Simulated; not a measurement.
# Zone-centre vibrations of MoS₂

MoS₂ (space group R3m, No. 160); a = 3.143 Å and c = 18.846 Å. Zone-centre modes computed with PBEsol by linear response (a plane-wave cutoff of 420 eV and 12 × 12 × 12 k-points), at the computed lattice constants. Each line is drawn with a width of 8 cm⁻¹, chosen for the plot; the lines are those of transverse modes, and the longitudinal ones of polar modes lie higher.

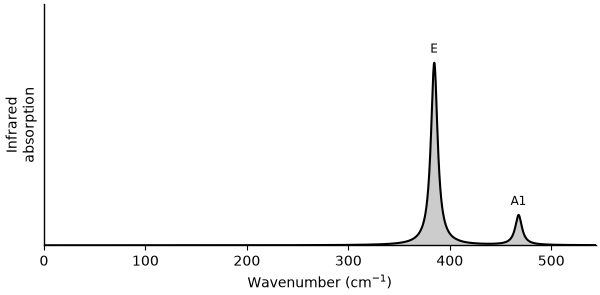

## Exercises

1. At which wavenumber is the strongest infrared line?
2. How many lines does the infrared spectrum show, counting those above 3 % of the strongest?

## Answers

1. 384.7 cm⁻¹.
2. Two, although there are 6 optical modes at the zone centre.

Measured cost: 6.2 min on 2 threads of Intel Xeon Platinum 8375C at 2.90GHz (Ice Lake), shared host (DFPT phonons, PBEsol, MoS2, 3 atoms, k-mesh 12×12×12, cutoff 420 eV).
